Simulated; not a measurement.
## Run report: HBr, geometry relaxation

System: HBr.
Method: RKS PBE0-D4/def2-TZVP.

Figures and captions count atoms from 1; the log counts them from 0 in places.

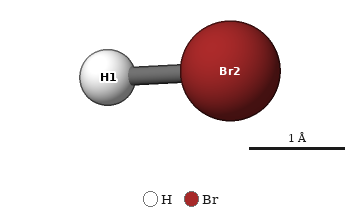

*The input geometry (ball-and-stick view, seen at a tilt; atoms are numbered from 1 in the order of the input).*

Results in brief:

- outcome: converged
- total energy: −70054.5783 eV
- mean-field energy: −70054.5728 eV
- dispersion energy: −0.0055 eV
- SCF solution under orbital rotations: stable
- largest force (length of the vector) at the end: under 0.001 eV/Å
- dipole moment: 0.95 D
- hardware: 2 threads of Arm Neoverse V1, 23 GiB of memory available, shared host
- wall time: 1.6 s (CPU time 3 s)
- peak memory: 0.36 GiB

The input:
```yaml
crystal:
  periodic: [false, false, false]
  atoms:
    - {symbol: H, position_ang: [0.137935, -1.221928, 1.877862]}
    - {symbol: Br, position_ang: [-1.179092, -1.147743, 1.346507]}
basis:
  gaussian: {orbitals: def2-TZVP}
hamiltonian: {xc: pbe0, dispersion: d4}
relax: {f_tol: 0.005, max_steps: 200}
```

Launch command:
```bash
dft run in.yaml --threads 2 --pin off --events-out ev --progress --plain --max-ram 4352MiB
```

Output:
```
Functional definition: PBE0
  name "PBE0"
  cite "Adamo & Barone, J. Chem. Phys. 110, 6158 (1999) doi:10.1063/1.478522"
  cite "Perdew, Burke & Ernzerhof, Phys. Rev. Lett. 77, 3865 (1996) doi:10.1103/PhysRevLett.77.3865"
  parent pbe
  parameter a = 0.25
  parameter kappa = 0.804
  parameter beta = 0.06672455060314922
  exchange = (1 - a)*pbe_x(kappa = kappa, mu = beta*pi^2/3) + a*exact_x
  correlation = pbe_c(beta = beta)
457 factors; their error is unknown
mean field evaluation 1: about -70054.0304 eV, gradient 6.5e0 eV
mean field evaluation 2: about -70054.0963 eV, gradient 3.5e0 eV
mean field evaluation 4: about -70054.1319 eV, gradient 7.0e-2 eV
mean field evaluation 8: about -70054.5727 eV, gradient 7.7e-3 eV
mean field -70054.57274988 eV, -2574.4580638632 hartree, gradient 2.1e-5 eV, S^2 0.000000; 0 other end points of the search recorded, 0 dependent functions left out
the calculation of the forces begins
reference -70054.57276716 eV, -2574.4580644982 hartree; 18, 18 occupied and 36, 36 virtual orbitals, 457 factors
relax step   1: F+E_penalty+E_count = -70054.57826972 eV  Δ(F+E_penalty+E_count) = +0.000e0 eV  max|allowed force component| = 3.757e-2 eV/Å  Δτ_max = 0.0000 Å  (23 SCF iters, accepted)
these checks for a lower state are left out or cut short: starts, cluster_reference, orbital_swaps, neighbouring_geometries, increment
457 factors; their error is unknown
mean field evaluation 16: about -70054.1322 eV, gradient 1.2e-4 eV
mean field -70054.57278103 eV, -2574.4580650079 hartree, gradient 9.2e-6 eV, S^2 0.000000; 0 other end points of the search recorded, 0 dependent functions left out
the calculation of the forces begins
reference -70054.57279830 eV, -2574.4580656428 hartree; 18, 18 occupied and 36, 36 virtual orbitals, 457 factors
relax step   2: F+E_penalty+E_count = -70054.57830044 eV  Δ(F+E_penalty+E_count) = -3.072e-5 eV  max|allowed force component| = 6.805e-3 eV/Å  Δτ_max = 0.0006 Å  (29 SCF iters, accepted)
these checks for a lower state are left out or cut short: starts, cluster_reference, orbital_swaps, neighbouring_geometries, increment
457 factors; their error is unknown
mean field -70054.57278216 eV, -2574.4580650494 hartree, gradient 9.1e-6 eV, S^2 0.000000; 0 other end points of the search recorded, 0 dependent functions left out
the calculation of the forces begins
reference -70054.57279943 eV, -2574.4580656843 hartree; 18, 18 occupied and 36, 36 virtual orbitals, 457 factors
relax step   3: F+E_penalty+E_count = -70054.57830148 eV  Δ(F+E_penalty+E_count) = -1.037e-6 eV  max|allowed force component| = 9.509e-6 eV/Å  Δτ_max = 0.0001 Å  (30 SCF iters, accepted)
457 factors; their error is unknown
mean field evaluation 32: about -70054.1322 eV, gradient 1.2e-4 eV
```

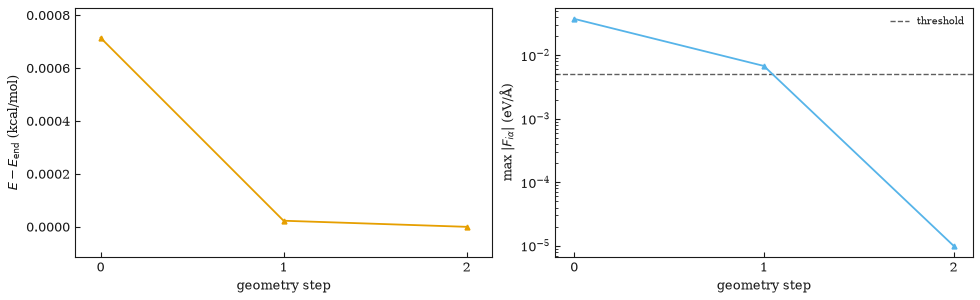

*Progress of the relaxation, step by step (the first geometry is step 0 here and step 1 in the log).*

Over 2 geometry steps the energy falls by next to nothing (0.0 kcal/mol). The largest force component goes from 0.038 to under 0.0001 eV/Å. The atoms keep their places after the best rigid fit (all moves are under 0.005 Å).

```
mean field -70054.57278216 eV, -2574.4580650494 hartree, gradient 9.1e-6 eV, S^2 0.000000; 1 other end points of the search recorded, 0 dependent functions left out
the calculation of the forces begins
reference -70054.57279943 eV, -2574.4580656843 hartree; 18, 18 occupied and 36, 36 virtual orbitals, 457 factors
Total energy: -70054.57831875 eV, -2574.4582685156 hartree
Atom 0 at     0.137211    -1.221887     1.877570 Å, force     0.000010    -0.000001     0.000004 eV/Å
Atom 1 at    -1.178368    -1.147784     1.346799 Å, force    -0.000010     0.000001    -0.000004 eV/Å
Dipole moment:     0.183683    -0.010346     0.074107 e Å
```

Trajectory as extended XYZ (Å, eV, eV/Å), 3 frames, from step=1 to step=3:
```
2
Properties=species:S:1:pos:R:3:forces:R:3 step=1 energy=-70054.57827
H     0.1379   -1.2219    1.8779   -0.0376   0.0021  -0.0152
Br   -1.1791   -1.1477    1.3465    0.0376  -0.0021   0.0152
2
Properties=species:S:1:pos:R:3:forces:R:3 step=2 energy=-70054.57830
H     0.1373   -1.2219    1.8776   -0.0068   0.0004  -0.0027
Br   -1.1785   -1.1478    1.3467    0.0068  -0.0004   0.0027
2
Properties=species:S:1:pos:R:3:forces:R:3 step=3 energy=-70054.57830
H     0.1372   -1.2219    1.8776    0.0000   0.0000   0.0000
Br   -1.1784   -1.1478    1.3468    0.0000   0.0000   0.0000
```
